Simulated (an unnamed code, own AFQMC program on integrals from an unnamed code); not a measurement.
# AlP (triplet): quantum Monte Carlo beside coupled cluster at distance Al1–P2 = 2.641 Å, 6-31G

How near does AFQMC come to the top of the ladder for AlP (triplet)?

The runs use the unnamed code, Gaussian basis, and an in-house AFQMC program on its integrals; all values are calculated; 6-31G, frozen cores.

The runs, in order: Full CI; PBE (unrestricted); r2SCAN (unrestricted); PBE0 (unrestricted); B3LYP (unrestricted); wB97M-V (unrestricted); B2PLYP (unrestricted); CCSD(T) on UHF; Full CI; Full CI (quintet); CCSDT(Q) on UHF; CCSDTQ on UHF; Phaseless AFQMC, CISD trial on UHF; Phaseless AFQMC, single-determinant trial on UHF; Free-projection AFQMC, CISD trial on UHF.

2 further runs of the same task are left out: 2 that didn't finish.

### 1 The geometry

The geometry derives from a PBE0/def2-TZVP stationary point (not a proven minimum). One bond is set to the value named and the two fragments are kept rigid.

2 atoms, charge 0, spin multiplicity 3.

Atoms are counted from 1 here; the program's logs count them from 0.

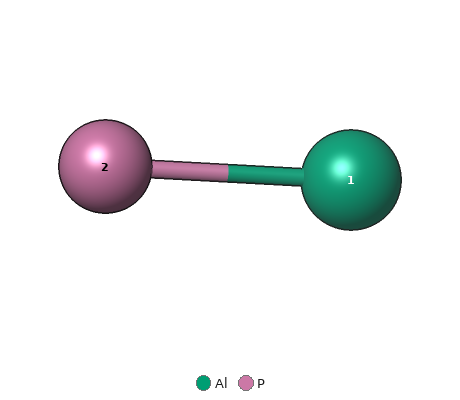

The structure; aluminium teal, phosphorus pink; atoms are numbered from 1 in the order of the file.

Coordinates:

```
Al    0.0000    0.0000    0.0000
P     0.0000    0.0000    2.6410
```

### 2 Full CI

File in.yaml:

```yaml
crystal:
  periodic: [false, false, false]
  atoms:
    - {symbol: Al, position_ang: [0.000000, 0.000000, 0.000000]}
    - {symbol: P, position_ang: [0.000000, 0.000000, 2.641000]}
basis:
  gaussian: {orbitals: 6-31G}
magnetization: {spin_polarized: false, initial_magnetization: 2}
correlation: {method: fci, electrons: outside_noble_gas}
```

Started as:

```
> dft run in.yaml --threads 1 --pin off --events-out ev --progress --plain --max-ram 1382MiB
```

Output, cut to the lines that bear on the results:

```text
Functional definition: HF
  name "HF"
  cite "Fock, Z. Phys. 61, 126 (1930) doi:10.1007/BF01340294"
  parent pbe
[...]
494 factors; integrals over basis functions are off by at most 9.7e-8 eV
[...]
mean field -15852.27714245 eV, -582.5604399258 hartree, gradient 8.6e-7 eV, S^2 2.000000; 10 other end points of the search recorded, 0 dependent functions left out
[...]
determinant -15852.27714245 eV, -582.5604399258 hartree, with singles and doubles -15854.24856302 eV, -582.6328882955 hartree
determinant -15851.53634122 eV, -582.5332159827 hartree, with singles and doubles -15853.85436352 eV, -582.6184017308 hartree
determinant -15852.27714245 eV, -582.5604399258 hartree, with singles and doubles -15854.24891979 eV, -582.6329014063 hartree
determinant -15851.53634122 eV, -582.5332159827 hartree, with singles and doubles -15853.85298042 eV, -582.6183509028 hartree
10 core orbitals not correlated: weight in the atoms' cores, before any rotation towards them, 1.000 or more for the frozen orbitals, at most 0.000 for the correlated occupied ones
reference -15852.27714245 eV, -582.5604399258 hartree; 5, 3 occupied and 11, 13 virtual orbitals, 494 factors
state -15854.30608902 eV, -582.6350023367 hartree
Total energy: -15854.30608902 eV, -582.6350023367 hartree
```

Wall time 8.5 s (1 thread of Arm Neoverse V1, shared host).

From the report: 827,648 determinants, symmetry A2.

### 3 PBE (unrestricted)

File in.yaml:

```yaml
crystal:
  periodic: [false, false, false]
  atoms:
    - {symbol: Al, position_ang: [0.000000, 0.000000, 0.000000]}
    - {symbol: P, position_ang: [0.000000, 0.000000, 2.641000]}
basis:
  gaussian: {orbitals: 6-31G}
magnetization: {spin_polarized: true, initial_magnetization: 2}
hamiltonian: {xc: {name: PBE}}
output: {orbitals: {seedname: orbitals}}
```

The command is unchanged.

Output:

```text
Functional definition: PBE
  name "PBE"
  cite "Perdew, Burke & Ernzerhof, Phys. Rev. Lett. 77, 3865 (1996) doi:10.1103/PhysRevLett.77.3865"
  parent pbe
  parameter kappa = 0.804
  parameter beta = 0.06672455060314922
  exchange = pbe_x(kappa = kappa, mu = beta*pi^2/3)
  correlation = pbe_c(beta = beta)
278 factors; integrals over basis functions are off by at most 1.1e-4 eV
mean field evaluation 1: about -15870.4594 eV, gradient 1.6e1 eV
mean field evaluation 2: about -15820.0740 eV, gradient 5.3e1 eV
mean field evaluation 4: about -15873.9192 eV, gradient 5.4e-1 eV
mean field evaluation 8: about -15873.9245 eV, gradient 2.1e-2 eV
mean field evaluation 16: about -15873.9245 eV, gradient 1.1e-5 eV
mean field evaluation 32: about -15870.4852 eV, gradient 5.2e0 eV
mean field evaluation 64: about -15872.8034 eV, gradient 3.8e0 eV
mean field -15873.92446185 eV, -583.3559642404 hartree, gradient 2.5e-6 eV, S^2 2.005802; 6 other end points of the search recorded, 0 dependent functions left out
reference -15873.92449218 eV, -583.3559653551 hartree; 15, 13 occupied and 11, 13 virtual orbitals, 278 factors
Total energy: -15873.92449218 eV, -583.3559653551 hartree
```

Wall time 2 s (1 thread of Arm Neoverse V1, shared host).

From the report: ⟨S²⟩ of the determinant 2.006 (pure triplet: 2.00).

### 4 r2SCAN (unrestricted)

Edit in.yaml of step 3 so:

```diff
@@ -8,3 +8,2 @@
 magnetization: {spin_polarized: true, initial_magnetization: 2}
-hamiltonian: {xc: {name: PBE}}
-output: {orbitals: {seedname: orbitals}}
+hamiltonian: {xc: {name: r2SCAN}}
```

Launched as before.

Output, cut to the lines that bear on the results:

```text
Functional definition: r2SCAN
  name "r2SCAN"
  cite "Furness, Kaplan, Ning, Perdew & Sun, J. Phys. Chem. Lett. 11, 8208 (2020) doi:10.1021/acs.jpclett.0c02405"
  cite "Furness, Kaplan, Ning, Perdew & Sun, J. Phys. Chem. Lett. 11, 9248 (2020) doi:10.1021/acs.jpclett.0c03077"
  parent r2scan
[...]
278 factors; integrals over basis functions are off by at most 1.1e-4 eV
[...]
mean field -15880.31220833 eV, -583.5907095938 hartree, gradient 4.4e-6 eV, S^2 2.010376; 5 other end points of the search recorded, 0 dependent functions left out
reference -15880.31222037 eV, -583.5907100362 hartree; 15, 13 occupied and 11, 13 virtual orbitals, 278 factors
Total energy: -15880.31222037 eV, -583.5907100362 hartree
```

Run time: 5.5 s. Hardware: 1 thread of Arm Neoverse V1, shared host.

From the report: ⟨S²⟩ of the determinant 2.010 (pure triplet: 2.00).

### 5 PBE0 (unrestricted)

Edit in.yaml of step 4 so:

```diff
@@ -8,2 +8,3 @@
 magnetization: {spin_polarized: true, initial_magnetization: 2}
-hamiltonian: {xc: {name: r2SCAN}}
+hamiltonian: {xc: {name: PBE0}}
+output: {orbitals: {seedname: orbitals}}
```

Same command.

Output, cut to the lines that bear on the results:

```text
Functional definition: PBE0
  name "PBE0"
  cite "Adamo & Barone, J. Chem. Phys. 110, 6158 (1999) doi:10.1063/1.478522"
  cite "Perdew, Burke & Ernzerhof, Phys. Rev. Lett. 77, 3865 (1996) doi:10.1103/PhysRevLett.77.3865"
  parent pbe
[...]
278 factors; integrals over basis functions are off by at most 1.1e-4 eV
[...]
mean field -15875.29409405 eV, -583.4062972956 hartree, gradient 4.3e-6 eV, S^2 2.008119; 3 other end points of the search recorded, 0 dependent functions left out
reference -15875.29411687 eV, -583.4062981343 hartree; 15, 13 occupied and 11, 13 virtual orbitals, 278 factors
Total energy: -15875.29411687 eV, -583.4062981343 hartree
```

Run time: 1.7 s. Hardware: 1 thread of Arm Neoverse V1, shared host.

From the report: ⟨S²⟩ of the determinant 2.008 (pure triplet: 2.00).

### 6 B3LYP (unrestricted)

Edit in.yaml of step 5 so:

```diff
@@ -8,3 +8,2 @@
 magnetization: {spin_polarized: true, initial_magnetization: 2}
-hamiltonian: {xc: {name: PBE0}}
-output: {orbitals: {seedname: orbitals}}
+hamiltonian: {xc: {name: B3LYP}}
```

Same command.

Output, cut to the lines that bear on the results:

```text
Functional definition: B3LYP
  name "B3LYP"
  cite "Stephens, Devlin, Chabalowski & Frisch, J. Phys. Chem. 98, 11623 (1994) doi:10.1021/j100096a001"
  cite "Becke, Phys. Rev. A 38, 3098 (1988) doi:10.1103/PhysRevA.38.3098"
  cite "Lee, Yang & Parr, Phys. Rev. B 37, 785 (1988) doi:10.1103/PhysRevB.37.785"
  cite "Vosko, Wilk & Nusair, Can. J. Phys. 58, 1200 (1980) doi:10.1139/p80-159"
[...]
278 factors; integrals over basis functions are off by at most 1.1e-4 eV
[...]
mean field -15882.97403228 eV, -583.6885298200 hartree, gradient 1.1e-5 eV, S^2 2.005647; 6 other end points of the search recorded, 0 dependent functions left out
reference -15882.97422465 eV, -583.6885368894 hartree; 15, 13 occupied and 11, 13 virtual orbitals, 278 factors
Total energy: -15882.97422465 eV, -583.6885368894 hartree
```

It took 2.2 s on 1 thread of Arm Neoverse V1, shared host.

From the report: ⟨S²⟩ of the determinant 2.006 (pure triplet: 2.00).

### 7 wB97M-V (unrestricted)

Edit in.yaml of step 6 so:

```diff
@@ -8,2 +8,3 @@
 magnetization: {spin_polarized: true, initial_magnetization: 2}
-hamiltonian: {xc: {name: B3LYP}}
+hamiltonian: {xc: {name: wB97M-V}}
+output: {orbitals: {seedname: orbitals}}
```

The command is unchanged.

Output, cut to the lines that bear on the results:

```text
Functional definition: wB97M-V
  name "wB97M-V"
  cite "Mardirossian & Head-Gordon, J. Chem. Phys. 144, 214110 (2016) doi:10.1063/1.4952647"
  cite "Becke, J. Chem. Phys. 107, 8554 (1997) doi:10.1063/1.475007"
  cite "Vydrov & Van Voorhis, J. Chem. Phys. 133, 244103 (2010) doi:10.1063/1.3521275"
  # Of w^i u^j: cxij and so on, Table III.
[...]
  gx(w, u) = 1 - cx + cx01*u + cx10*w
  gss(w, u) = css00 + css04*u^4 + css10*w + css20*w^2 + css43*w^4*u^3
  gos(w, u) = cos00 + cos10*w + (cos20 + cos21*u)*w^2 + (cos60 + cos61*u)*w^6
[...]
      + integral(e_c_pw_mod_opposite_spin*gos(b97_w_opposite, b97_u_opposite)) + vv10(b, c)
278 factors; integrals over basis functions are off by at most 1.1e-4 eV
123 factors; integrals over basis functions are off by at most 6.0e-6 eV
[...]
mean field -15880.99424901 eV, -583.6157741267 hartree, gradient 2.2e-5 eV, S^2 2.006176; 2 other end points of the search recorded, 0 dependent functions left out
reference -15880.99428071 eV, -583.6157752914 hartree; 15, 13 occupied and 11, 13 virtual orbitals, 278 factors
Total energy: -15880.99428071 eV, -583.6157752914 hartree
```

Wall time 8.5 s (1 thread of Arm Neoverse V1, shared host).

From the report: ⟨S²⟩ of the determinant 2.006 (pure triplet: 2.00).

### 8 B2PLYP (unrestricted)

Edit in.yaml of step 7 so:

```diff
@@ -8,3 +8,3 @@
 magnetization: {spin_polarized: true, initial_magnetization: 2}
-hamiltonian: {xc: {name: wB97M-V}}
-output: {orbitals: {seedname: orbitals}}
+hamiltonian: {xc: {name: B2PLYP}}
+correlation: {electrons: outside_noble_gas}
```

Same command.

Output, cut to the lines that bear on the results:

```text
Functional definition: B2PLYP
  name "B2PLYP"
  cite "Grimme, J. Chem. Phys. 124, 034108 (2006) doi:10.1063/1.2148954"
  cite "Becke, Phys. Rev. A 38, 3098 (1988) doi:10.1103/PhysRevA.38.3098"
  cite "Lee, Yang & Parr, Phys. Rev. B 37, 785 (1988) doi:10.1103/PhysRevB.37.785"
[...]
278 factors; integrals over basis functions are off by at most 1.1e-4 eV
[...]
mean field -15873.99662641 eV, -583.3586162392 hartree, gradient 2.0e-6 eV, S^2 2.011754; 7 other end points of the search recorded, 0 dependent functions left out
10 core orbitals not correlated: weight in the atoms' cores, before any rotation towards them, 1.000 or more for the frozen orbitals, at most 0.000 for the correlated occupied ones
reference -15873.99674846 eV, -583.3586207243 hartree; 5, 3 occupied and 11, 13 virtual orbitals, 278 factors
second order -1.83572796 eV of doubles, -0.00000000 eV of singles
Total energy: -15874.49239500 eV, -583.3768353990 hartree
```

Wall time 3 s (1 thread of Arm Neoverse V1, shared host).

From the report: ⟨S²⟩ of the determinant 2.012 (pure triplet: 2.00).

### 9 CCSD(T) on UHF

Edit in.yaml of step 8 so:

```diff
@@ -8,3 +8,2 @@
 magnetization: {spin_polarized: true, initial_magnetization: 2}
-hamiltonian: {xc: {name: B2PLYP}}
-correlation: {electrons: outside_noble_gas}
+correlation: {method: ccsd_t, electrons: outside_noble_gas, hamiltonian_folder: ham}
```

Launched as before.

Output, cut to the lines that bear on the results:

```text
Functional definition: HF
  name "HF"
  cite "Fock, Z. Phys. 61, 126 (1930) doi:10.1007/BF01340294"
  parent pbe
[...]
278 factors; integrals over basis functions are off by at most 1.1e-4 eV
[...]
mean field -15852.34196966 eV, -582.5628222816 hartree, gradient 2.6e-8 eV, S^2 2.040530; 19 other end points of the search recorded, 0 dependent functions left out
determinant -15852.34196966 eV, -582.5628222816 hartree, with singles and doubles -15854.25044935 eV, -582.6329576168 hartree
determinant -15851.79515311 eV, -582.5427271443 hartree, with singles and doubles -15853.85677683 eV, -582.6184904183 hartree
determinant -15850.37628160 eV, -582.4905845777 hartree, with singles and doubles -15852.06737899 eV, -582.5527312606 hartree
determinant -15850.23113746 eV, -582.4852506291 hartree, with singles and doubles -15852.04060282 eV, -582.5517472545 hartree
[...]
determinant -15849.02409034 eV, -582.4408924658 hartree, with singles and doubles -15850.82043260 eV, -582.5069068261 hartree
determinant -15848.94860670 eV, -582.4381184932 hartree, with singles and doubles -15850.84952108 eV, -582.5079758081 hartree
determinant -15852.34196966 eV, -582.5628222816 hartree, with singles and doubles -15854.25107813 eV, -582.6329807240 hartree
determinant -15851.79515311 eV, -582.5427271443 hartree, with singles and doubles -15853.87876267 eV, -582.6192983831 hartree
10 core orbitals not correlated: weight in the atoms' cores, before any rotation towards them, 1.000 or more for the frozen orbitals, at most 0.000 for the correlated occupied ones
reference -15852.34196966 eV, -582.5628222816 hartree; 5, 3 occupied and 11, 13 virtual orbitals, 278 factors
second order -1.31061836 eV of doubles, -0.00000000 eV of singles
cycle   1  -1.90910415 eV  change    4.3e-6 eV  update   3.0e-6
perturbative correction -0.03707527 eV, -0.0013624910 hartree
Total energy: -15854.28814908 eV, -582.6343430560 hartree
```

Run time: 3 s. Hardware: 1 thread of Arm Neoverse V1, shared host.

From the report: ⟨S²⟩ of the determinant 2.041 (pure triplet: 2.00); correlation -1.9462 eV; T1 0.025; largest double amplitude 0.09.

This run also writes the integrals to the folder ham.

### 10 Full CI

File in.yaml:

```yaml
hamiltonian:
  integrals:
    folder: ../ham
correlation: {method: fci}
```

The command is unchanged.

Output:

```text
Functional definition: HF
  name "HF"
  cite "Fock, Z. Phys. 61, 126 (1930) doi:10.1007/BF01340294"
  parent pbe
  exchange = exact_x
  correlation = 0
reference -15852.34196966 eV, -582.5628222816 hartree; 5, 3 occupied and 11, 13 virtual orbitals, 278 factors
state -15854.30610716 eV, -582.6350030035 hartree
Total energy: -15854.30610716 eV, -582.6350030035 hartree
```

Run time: 23 s. Hardware: 1 thread of Arm Neoverse V1, shared host.

From the report: 612,960 determinants.

### 11 Full CI (quintet)

File in.yaml:

```yaml
crystal:
  periodic: [false, false, false]
  atoms:
    - {symbol: Al, position_ang: [0.000000, 0.000000, 0.000000]}
    - {symbol: P, position_ang: [0.000000, 0.000000, 2.641000]}
basis:
  gaussian: {orbitals: 6-31G}
magnetization: {spin_polarized: false, initial_magnetization: 4}
correlation: {method: fci, electrons: outside_noble_gas}
```

The command is unchanged.

Output:

```text
Functional definition: HF
  name "HF"
  cite "Fock, Z. Phys. 61, 126 (1930) doi:10.1007/BF01340294"
  parent pbe
  exchange = exact_x
  correlation = 0
494 factors; integrals over basis functions are off by at most 9.7e-8 eV
mean field evaluation 1: about -15850.6667 eV, gradient 5.8e0 eV
mean field evaluation 2: about -15850.6695 eV, gradient 5.8e0 eV
mean field evaluation 4: about -15851.2188 eV, gradient 7.2e-1 eV
mean field evaluation 8: about -15851.2323 eV, gradient 7.3e-2 eV
mean field evaluation 16: about -15851.2454 eV, gradient 6.7e-1 eV
mean field -15851.23255844 eV, -582.5220521714 hartree, gradient 8.8e-7 eV, S^2 6.000000; 2 other end points of the search recorded, 0 dependent functions left out
mean field evaluation 32: about -15851.3119 eV, gradient 1.6e0 eV
10 core orbitals not correlated: weight in the atoms' cores, before any rotation towards them, 1.000 or more for the frozen orbitals, at most 0.000 for the correlated occupied ones
reference -15851.23255844 eV, -582.5220521714 hartree; 6, 2 occupied and 10, 14 virtual orbitals, 494 factors
state -15852.84184952 eV, -582.5811925278 hartree
Total energy: -15852.84184952 eV, -582.5811925278 hartree
```

Run time: 4.5 s. Hardware: 1 thread of Arm Neoverse V1, shared host.

From the report: 240,128 determinants, symmetry B2.

### 12 CCSDT(Q) on UHF

File in.yaml:

```yaml
crystal:
  periodic: [false, false, false]
  atoms:
    - {symbol: Al, position_ang: [0.000000, 0.000000, 0.000000]}
    - {symbol: P, position_ang: [0.000000, 0.000000, 2.641000]}
basis:
  gaussian: {orbitals: 6-31G}
magnetization: {spin_polarized: true, initial_magnetization: 2}
correlation: {method: ccsdt_q, electrons: outside_noble_gas}
```

The command is unchanged.

Output, cut to the lines that bear on the results:

```text
Functional definition: HF
  name "HF"
  cite "Fock, Z. Phys. 61, 126 (1930) doi:10.1007/BF01340294"
  parent pbe
[...]
494 factors; integrals over basis functions are off by at most 9.7e-8 eV
[...]
mean field -15852.34199064 eV, -582.5628230526 hartree, gradient 1.5e-6 eV, S^2 2.040531; 19 other end points of the search recorded, 0 dependent functions left out
determinant -15852.34199064 eV, -582.5628230526 hartree, with singles and doubles -15854.25047292 eV, -582.6329584828 hartree
determinant -15851.79518870 eV, -582.5427284520 hartree, with singles and doubles -15853.85682190 eV, -582.6184920747 hartree
determinant -15850.37636629 eV, -582.4905876901 hartree, with singles and doubles -15852.06746558 eV, -582.5527344429 hartree
determinant -15850.23122802 eV, -582.4852539572 hartree, with singles and doubles -15852.04068758 eV, -582.5517503695 hartree
[...]
determinant -15848.94871820 eV, -582.4381225904 hartree, with singles and doubles -15850.84960850 eV, -582.5079790205 hartree
determinant -15852.34199064 eV, -582.5628230526 hartree, with singles and doubles -15854.25110162 eV, -582.6329815872 hartree
determinant -15851.79518870 eV, -582.5427284520 hartree, with singles and doubles -15853.87880698 eV, -582.6193000114 hartree
10 core orbitals not correlated: weight in the atoms' cores, before any rotation towards them, 1.000 or more for the frozen orbitals, at most 0.000 for the correlated occupied ones
reference -15852.34199064 eV, -582.5628230526 hartree; 5, 3 occupied and 11, 13 virtual orbitals, 494 factors
second order -1.31064801 eV of doubles, -0.00000000 eV of singles
cycle   1  -1.65956900 eV  change   -3.5e-1 eV  update   8.1e-2
[...]
cycle  18  -1.96111893 eV  change   -2.8e-7 eV  update   7.2e-7
perturbative correction -0.00285994 eV, -0.0001051010 hartree
Total energy: -15854.30596951 eV, -582.6349979451 hartree
```

Run time: 6 s. Hardware: 1 thread of Arm Neoverse V1, shared host.

From the report: ⟨S²⟩ of the determinant 2.041 (pure triplet: 2.00); correlation -1.9640 eV; T1 0.025; largest double amplitude 0.09.

### 13 CCSDTQ on UHF

Edit in.yaml of step 12 so:

```diff
@@ -8,2 +8,2 @@
 magnetization: {spin_polarized: true, initial_magnetization: 2}
-correlation: {method: ccsdt_q, electrons: outside_noble_gas}
+correlation: {method: ccsdtq, electrons: outside_noble_gas}
```

The command is unchanged.

Output, cut to the lines that bear on the results:

```text
Functional definition: HF
  name "HF"
  cite "Fock, Z. Phys. 61, 126 (1930) doi:10.1007/BF01340294"
  parent pbe
[...]
494 factors; integrals over basis functions are off by at most 9.7e-8 eV
[...]
mean field -15852.34199064 eV, -582.5628230526 hartree, gradient 1.5e-6 eV, S^2 2.040531; 19 other end points of the search recorded, 0 dependent functions left out
determinant -15852.34199064 eV, -582.5628230526 hartree, with singles and doubles -15854.25047292 eV, -582.6329584828 hartree
determinant -15851.79518870 eV, -582.5427284520 hartree, with singles and doubles -15853.85682190 eV, -582.6184920747 hartree
determinant -15850.37636629 eV, -582.4905876901 hartree, with singles and doubles -15852.06746558 eV, -582.5527344429 hartree
determinant -15850.23122802 eV, -582.4852539572 hartree, with singles and doubles -15852.04068758 eV, -582.5517503695 hartree
[...]
determinant -15849.02417794 eV, -582.4408956848 hartree, with singles and doubles -15850.82049831 eV, -582.5069092410 hartree
determinant -15848.94871820 eV, -582.4381225904 hartree, with singles and doubles -15850.84960850 eV, -582.5079790205 hartree
determinant -15852.34199064 eV, -582.5628230526 hartree, with singles and doubles -15854.25110162 eV, -582.6329815872 hartree
determinant -15851.79518870 eV, -582.5427284520 hartree, with singles and doubles -15853.87880698 eV, -582.6193000114 hartree
10 core orbitals not correlated: weight in the atoms' cores, before any rotation towards them, 1.000 or more for the frozen orbitals, at most 0.000 for the correlated occupied ones
reference -15852.34199064 eV, -582.5628230526 hartree; 5, 3 occupied and 11, 13 virtual orbitals, 494 factors
second order -1.31064801 eV of doubles, -0.00000000 eV of singles
cycle   1  -1.65956900 eV  change   -3.5e-1 eV  update   8.1e-2
[...]
cycle  21  -1.96414898 eV  change   -1.9e-7 eV  update   5.6e-7
Total energy: -15854.30613962 eV, -582.6350041962 hartree
```

It took 21 s on 1 thread of Arm Neoverse V1, shared host.

From the report: ⟨S²⟩ of the determinant 2.041 (pure triplet: 2.00); correlation -1.9641 eV; T1 0.025; largest double amplitude 0.09.

(Continued in part 2 of 2.)
